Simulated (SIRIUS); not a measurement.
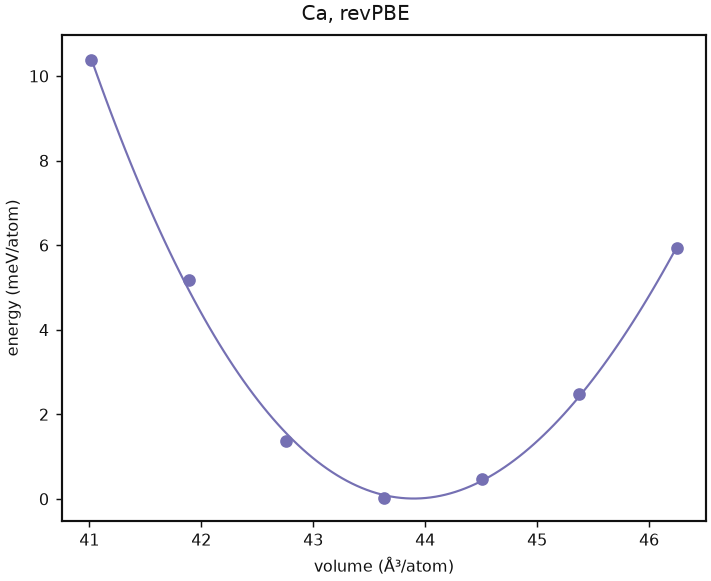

Plotted: energy against volume for Ca, space group Fm-3m (No. 225).

Structure:
```xyz
1
Lattice="0.0000 2.7942 2.7942 2.7942 0.0000 2.7942 2.7942 2.7942 0.0000" Properties=species:S:1:pos:R:3 pbc="T T T"
Ca    0.0000    0.0000    0.0000
```

How it was computed, with SIRIUS 7.12.0: all-electron LAPW DFT, no spin polarisation; energies at scaled volumes of the given cell, shape and fractions fixed, counted from the fit's minimum, third-order Birch-Murnaghan fit. Level: revPBE.

- k mesh: 8×8×8
- occupations: Fermi–Dirac
- smearing width: 0.05 eV
- potentials: all electron FP LAPW
- program settings: basis apw+lo standard, gk cutoff 3.25 1/bohr, pw cutoff 20 1/bohr

How stiff is the solid, and where is its volume at rest?

Answer. A third-order Birch–Murnaghan fit gives V0 = 43.90 Å³/atom, B0 = 16.2 GPa.

Time and hardware: the revPBE equation of state behind this took 2 min (wall time) on one thread of AMD EPYC 7R43 (Zen 3). The host was shared with other jobs.
